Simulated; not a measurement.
# hypothetical Mn3AlP: which magnetic order is lowest, part 2 of 2

Aim: find out whether hypothetical Mn3AlP carries moments, and which collinear order costs least.

Plane-wave spin-polarised DFT; first run at PBE; each input names its own settings.

So far, largest site moment (μB): step 4 (order 1, typed as ferro +++) 1.03.

In doubt: couplings from runs with rigid moments are approximate, which bears on exchange couplings and what follows from them.

### Step 5. Order 2, typed as antiferro q=(1/2,1/2,1/2) +−+−+−

Level of this step: PBE; plane-wave spin-polarised DFT, collinear, default PAW files, self-consistent single point.

Wavevectors q are in fractions of the reciprocal vectors of the first cell as typed.

Now an order with opposed moments, at the same cutoff and smearing.

This order needs a doubled cell of 10 atoms.

File input.yaml:

```yaml
crystal:
  lattice:
    - [8.23555082, 0.0, 0.0]
    - [4.11777541, 4.11777541, 0.0]
    - [4.11777541, 0.0, 4.11777541]
  atoms:
    - { symbol: Al, position: [0.0, 0.0, 0.0] }
    - { symbol: Al, position: [0.5, 0.0, 0.0] }
    - { symbol: Mn, position: [0.0, 0.5, 0.0], spin: 3.5 }
    - { symbol: Mn, position: [0.5, 0.5, 0.0], spin: -3.5 }
    - { symbol: Mn, position: [0.0, 0.0, 0.5], spin: 3.5 }
    - { symbol: Mn, position: [0.5, 0.0, 0.5], spin: -3.5 }
    - { symbol: Mn, position: [0.5, 0.5, 0.5], spin: 3.5 }
    - { symbol: Mn, position: [0.0, 0.5, 0.5], spin: -3.5 }
    - { symbol: P, position: [0.75, 0.5, 0.5] }
    - { symbol: P, position: [0.25, 0.5, 0.5] }
magnetization:
  spin_polarized: true
kpoints:
  mp_grid: { grid: [6, 12, 12] }
hamiltonian:
  xc: pbe
scf:
  occupations: { method: fermi_dirac, width: 0.05 }
  lower_state_search: "off"
checkpoint:
  write: ground.run
  compress: false
  write_wavefunctions: false
  write_every: 100000
```

The run is started by

```sh
dft run input.yaml --threads 2 --pin off --max-ram 5120MiB --backend cpu --events-out ev --progress --plain --runs-dir out
```

Numbers of over 12 decimals in the logs are rounded to 6 here.

The log of the run:

```text
[...]
Crystal: 10 atoms, lattice volume = 139.643 Å³
Basis set: ecut = 420 eV, 2733 PW (Γ)
Bands: 77, of which v1, the nominal top of the filled ones, is band 53 counted from 1 (52 counted from 0)
Symmetry: 12 space group operations
[...]
k-points: 98 of 864
[...]
Starting moments: Σ|m| = 21 μB on 6 of 10 sites
Starting magnetic order: antiferromagnet; a translation exchanges its spin sublattices: spin-degenerate at every k-point
[...]
SCF iter   1: F=—  HF=-25979.348444 eV  |F-HF|=—  |Δ(HF+E_count)|=         —  Δρ=5.88e-2 (↑5.88e-2 ↓5.88e-2)  dr2=1.26e1  dr2_m=2.57e0  M=0.000 μB ∫|m|=16.931 μB  β_m=0.30  ethr=3.10e-3  ⟨swp⟩=5.9  Hψ=30401  notcnv=0  defer=279
[...]
SCF iter  14: F=-25977.855574 eV  HF=-25977.855574 eV  |F-HF|=5.42e-10  |Δ(HF+E_count)|=   3.81e-7  Δρ=2.64e-6 (↑2.64e-6 ↓2.64e-6)  dr2=2.83e-9  dr2_m=7.03e-9  M=0.000 μB ∫|m|=10.016 μB  ethr=9.43e-11  ⟨swp⟩=1.6  Hψ=23928  notcnv=0
SCF 1 converged in 14 iterations: F = -25977.855574 eV  dr2 = 2.83e-9
[...]
SCF converged after 14 iterations
Magnetization: 0.0000 μB (53.0000 up, 53.0000 down)
Absolute magnetization: 10.0183 μB (∫|ρ↑−ρ↓|, with the PAW one-centre terms)
[...]
Per-site moments (μB) at R_I (Å): [(0.000668926, 1.201079), (-0.000668926, 1.201079), (1.390753, 0.849291), (-1.390753, 0.849291), (1.390753, 0.849291), (-1.390753, 0.849291), (1.390753, 0.849291), (-1.390753, 0.849291), (-2.2669284857515773e-16, 0.849291), (3.601108435632059e-17, 0.849291)]
Free energy (F): -25977.855574 eV
[...]
Internal energy: -25977.803927 eV  (E = F + TS)
E sigma→0 (E₀):  -25977.829751 eV
Entropy (-TS):   -0.051647 eV (-5.165 meV/atom)
Fermi energy:    13.104531 eV
[...]
```

Run time: 43 s. Hardware: 2 threads of Arm Neoverse V2, shared host; peak memory 1.4 GiB; 83 s of CPU time.

Site moment by atom:

```tsv
atom	site moment (μB)
Al1	0.00
Al2	0.00
Mn3	1.39
Mn4	-1.39
Mn5	1.39
Mn6	-1.39
Mn7	1.39
Mn8	-1.39
P9	0.00
P10	0.00
```

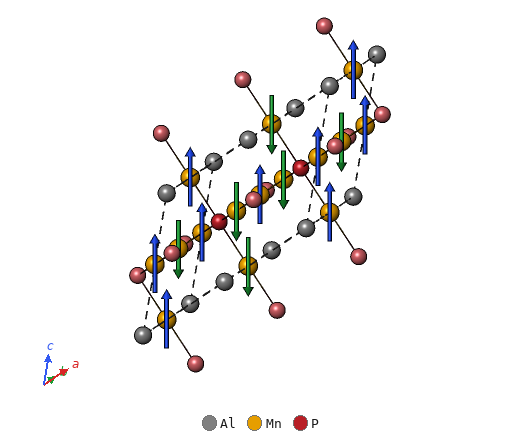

Site moment as arrows, the longest 1.39 μB. Up and down stand for the sign. Arrows give size and sign along the axis of quantisation, drawn up and down the page. The two directions have two colours. Some periodic images of atoms are drawn too.

The run ends antiferromagnetic, with moments up to 1.39 μB, 15.3 meV an atom below the first run in free energy.

### Step 6. Run 3 (antiferro q=(0,0,1/2) +−+−−+)

A self-consistent run from these starting moments shows which magnetic state they lead to.

The cell is doubled to 10 atoms to hold this order.

This run holds the same structure in another cell (a 8.236 → 4.118 Å, b 5.823 → 4.118 Å, c 5.823 → 8.236 Å, α 60.0 → 90.0°, β 45.0 → 90.0°, γ 45.0 → 90.0°).

input.yaml, the sections that differ from step 5:

```yaml
crystal:
  lattice:
    - [4.11777541, 0.0, 0.0]
    - [0.0, 4.11777541, 0.0]
    - [0.0, 0.0, 8.23555082]
  atoms:
    - { symbol: Al, position: [0.0, 0.0, 0.0] }
    - { symbol: Al, position: [0.0, 0.0, 0.5] }
    - { symbol: Mn, position: [0.5, 0.5, 0.0], spin: 3.5 }
    - { symbol: Mn, position: [0.5, 0.5, 0.5], spin: -3.5 }
    - { symbol: Mn, position: [0.5, 0.0, 0.25], spin: 3.5 }
    - { symbol: Mn, position: [0.5, 0.0, 0.75], spin: -3.5 }
    - { symbol: Mn, position: [0.0, 0.5, 0.25], spin: -3.5 }
    - { symbol: Mn, position: [0.0, 0.5, 0.75], spin: 3.5 }
    - { symbol: P, position: [0.5, 0.5, 0.25] }
    - { symbol: P, position: [0.5, 0.5, 0.75] }
kpoints:
  mp_grid: { grid: [12, 12, 6] }
# magnetization, hamiltonian, scf, checkpoint: as in step 5
```

The log of the run:

```text
[...]
Crystal: 10 atoms, lattice volume = 139.643 Å³
Basis set: ecut = 420 eV, 2763 PW (Γ)
Bands: 77, of which v1, the nominal top of the filled ones, is band 53 counted from 1 (52 counted from 0)
Symmetry: 8 space group operations
[...]
k-points: 112 of 864 (time reversal used)
[...]
Starting moments: Σ|m| = 21 μB on 6 of 10 sites
[...]
Free energy (F): -25977.783415 eV
[...]
Internal energy: -25977.707022 eV  (E = F + TS)
E sigma→0 (E₀):  -25977.745218 eV
Entropy (-TS):   -0.076393 eV (-7.639 meV/atom)
Fermi energy:    13.130962 eV
[...]
[key lines of the parts left out:]
SCF converged after 20 iterations
Magnetization: 0.0000 μB (53.0000 up, 53.0000 down)
```

Wall time 2.4 min (2 threads); peak memory 1.4 GiB.

Site moment by atom:

```tsv
atom	site moment (μB)
Al1	-0.04
Al2	0.04
Mn3	1.25
Mn4	-1.25
Mn5	1.82
Mn6	-1.82
Mn7	-1.82
Mn8	1.82
P9	0.00
P10	0.00
```

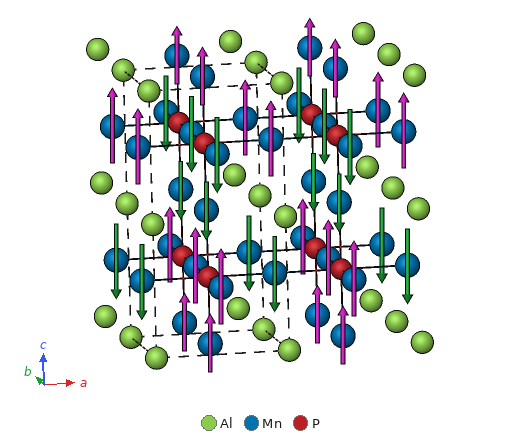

Site moment as arrows, the longest 1.82 μB. Up and down stand for the sign. Arrows give size and sign along the axis of quantisation, drawn up and down the page. The two directions have two colours. 2×2×1 cells are drawn. Some periodic images of atoms are drawn too.

The run ends antiferromagnetic, with moments up to 1.82 μB, 8.12 meV an atom below the first run in free energy.

### Step 7. Run 4 (antiferro q=(0,0,1/2) +−+−+−)

A self-consistent run from these starting moments shows which magnetic state they lead to.

The cell is doubled to 10 atoms to hold this order.

input.yaml, as its differences from that of step 6:

```diff
@@ -12,4 +12,4 @@
     - { symbol: Mn, position: [0.5, 0.0, 0.75], spin: -3.5 }
-    - { symbol: Mn, position: [0.0, 0.5, 0.25], spin: -3.5 }
-    - { symbol: Mn, position: [0.0, 0.5, 0.75], spin: 3.5 }
+    - { symbol: Mn, position: [0.0, 0.5, 0.25], spin: 3.5 }
+    - { symbol: Mn, position: [0.0, 0.5, 0.75], spin: -3.5 }
     - { symbol: P, position: [0.5, 0.5, 0.25] }
```

The log of the run:

```text
[...]
Crystal: 10 atoms, lattice volume = 139.643 Å³
Basis set: ecut = 420 eV, 2763 PW (Γ)
Bands: 77, of which v1, the nominal top of the filled ones, is band 53 counted from 1 (52 counted from 0)
Symmetry: 8 space group operations
[...]
k-points: 112 of 864 (time reversal used)
[...]
Starting moments: Σ|m| = 21 μB on 6 of 10 sites
[...]
Per-site moments (μB) at R_I (Å): [(-0.033715, 1.201079), (0.033715, 1.201079), (1.760530, 0.849291), (-1.760530, 0.849291), (1.321814, 0.849291), (-1.321814, 0.849291), (1.321814, 0.849291), (-1.321814, 0.849291), (-0.039891, 0.849291), (0.039891, 0.849291)]
Free energy (F): -25977.765260 eV
[...]
Internal energy: -25977.688719 eV  (E = F + TS)
E sigma→0 (E₀):  -25977.726990 eV
Entropy (-TS):   -0.076540 eV (-7.654 meV/atom)
Fermi energy:    13.053959 eV
[...]
[key lines of the parts left out:]
SCF converged after 16 iterations
Magnetization: 0.0000 μB (53.0000 up, 53.0000 down)
```

It took 95 s on 2 threads; peak memory 1.4 GiB.

The run ends antiferromagnetic, with moments up to 1.76 μB, 6.31 meV an atom below the first run in free energy.

### Step 8. Energies of the orders

Lowest of the starts tried; no proof of the ground state. Ranking, by row:

```tsv
typed order	final state	order kept	energy over the lowest (meV an atom)	energy (meV a magnetic atom)	largest moment (μB)	net moment (μB a cell)	atoms
antiferro q=(1/2,1/2,1/2) +-+-+-	antiferromagnetic	yes	0	0	1.391	0	10
antiferro q=(0,0,1/2) +-+--+	antiferromagnetic	yes	7.216	12.03	1.821	0	10
antiferro q=(0,0,1/2) +-+-+-	antiferromagnetic	yes	9.031	15.05	1.761	0	10
ferro +++	ferromagnetic	yes	15.34	25.57	1.025	3.182	5
```

### Step 9. Against a Heisenberg model

Couplings from a run on the lowest state (rigid moments), for some of the shells:

```tsv
pair	distance (Å)	mean J (meV)	range within the shell (meV)
Mn–Mn	2.91	-1.42	2.9
Mn–Mn	4.12	-1.91	1.9
Mn–Mn	5.04	0.531	2.1
Mn–Mn	5.82	1.36	3.5
Mn–Mn	6.51	-0.304	0.12
```

With E = −Σ J e·e over ordered pairs, summed pair by pair out to 7.13 Å, the orders cost (meV a magnetic atom):

```tsv
typed order	self-consistent	from the couplings
antiferro q=(1/2,1/2,1/2) +-+-+-	0.0	0.0
antiferro q=(0,0,1/2) +-+--+	12.0	25.9
antiferro q=(0,0,1/2) +-+-+-	15.1	42.4
ferro +++	25.6	36.8
```

### Step 10. What came out

| Property | Result |
| --- | --- |
| lowest state found | antiferromagnetic (typed antiferro q=(1/2,1/2,1/2) +−+−+−) |
| largest site moment in that state | 1.39 μB |
| net moment a cell in that state | 0 μB |
| next state | antiferromagnetic, 12.0 meV a magnetic atom higher |

Of the runs that finished, the antiferromagnetic state from the start «antiferro q=(1/2,1/2,1/2) +−+−+−» lies lowest, with moments up to 1.39 μB, 12 meV a magnetic atom below the next, another antiferromagnetic state. A coupling run on the lowest state with moments reads a negative rotation (-8.4 meV a cell at q = (0.00, 0.00, 0.00) of its cell, a point of a coarse mesh), so another order, collinear or not, may lie lower; for orders in the ranking the self-consistent energies outweigh this reading. The couplings rank the orders otherwise than the self-consistent runs; why was not tested. These are free energies at a smearing of 0.05 eV. Over both relaxations the volume changed by +9.7 %. The shortest Mn–Mn distance went from 2.82 to 2.91 Å.

What this leaves open: Only free energies at a smearing of 0.05 eV are compared; with states at the Fermi level the differences shift at zero width. Only the starts of this study were tried, which is no proof of the ground state: further patterns and wavevectors are not in the ranking. The program's own search for lower states was off in the run that this rests on. The compound is invented; its stability against other structures was not tested.

[Logs and program files are shortened in this print: banners, set-up blocks, solver, clock and traceback lines can be left out without a mark of their own.]

[Logs are printed without paths, hosts, clocks, repeated set-up lines and the standing remarks that a program may print on its own settings, such as how far it seeks lower states.]

[Hosts, paths, dates, database ids (printed as entryN), source tags and the programs' standing remarks are cut or masked in the printed files.]

[Where a cell is said to come from a database of computed structures, the database is the Materials Project.]
